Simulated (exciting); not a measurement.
# The Be K absorption edge of BeF₂ from the Bethe–Salpeter equation

BeF₂, hexagonal, space group P6₂22 (No. 180); a = 4.900 Å and c = 5.380 Å. The absorbing Be atom has four F at 1.55 Å as nearest neighbours. The Be K edge comes from the Bethe–Salpeter equation on LDA bands in exciting, an all-electron program, with 38 empty bands on 3 × 3 × 3 k-points and a Lorentzian half width of 0.45 eV. The curves differ in how much of the interaction between the excited electron and the core hole they keep.

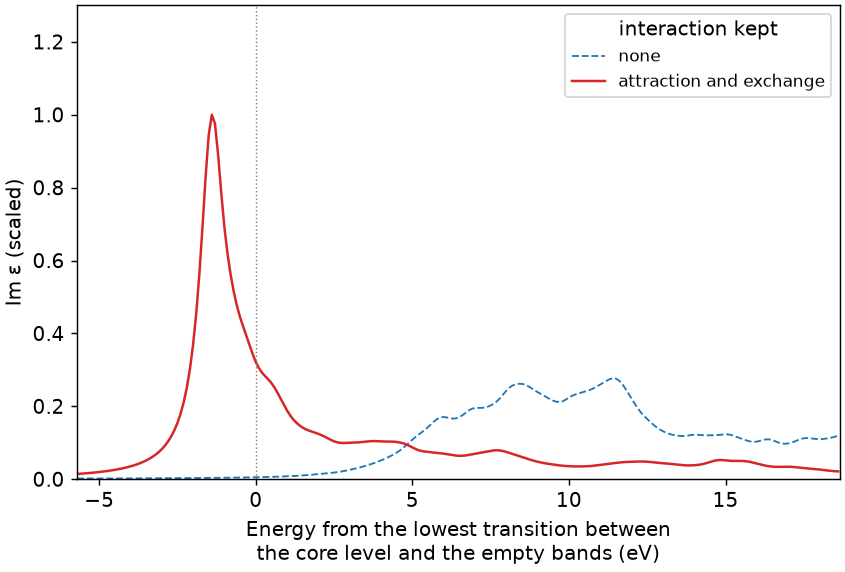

In the range drawn the curve without any interaction is highest at 8.4 and 11.4 eV, the one with the full interaction at −1.4 eV. Of the absorption drawn, the part below 3 eV rises from 2 to 70 %: the attraction between the electron and the hole moves weight down. The maximum at −1.4 eV lies under the onset: there the electron is bound to the core hole. On 27 k-points such energies aren't converged. With 27 k-points the small features at higher energy aren't all real. Absolute edge energies aren't given, since Kohn–Sham levels miss them by far.

Unless a measurement is named, the values are calculated.

Measured cost of the runs behind these results (exciting, LDA, LAPW, BeF2, 9 atoms, k-mesh 3×3×3), on shared hosts:

| run | empty bands | hardware | wall time |
| --- | --- | --- | --- |
| SCF | – | 2 MPI ranks of Arm Neoverse V1 | 2.6 min |
| core-level BSE | 38 | 2 MPI ranks of Arm Neoverse V1 | 26 min |
| independent-particle core spectrum, from stored matrix elements | 38 | 2 threads of Arm Neoverse V1 | 1.5 s |

Each time is that of one step. Some steps read the files of earlier runs, which need not all be listed here.
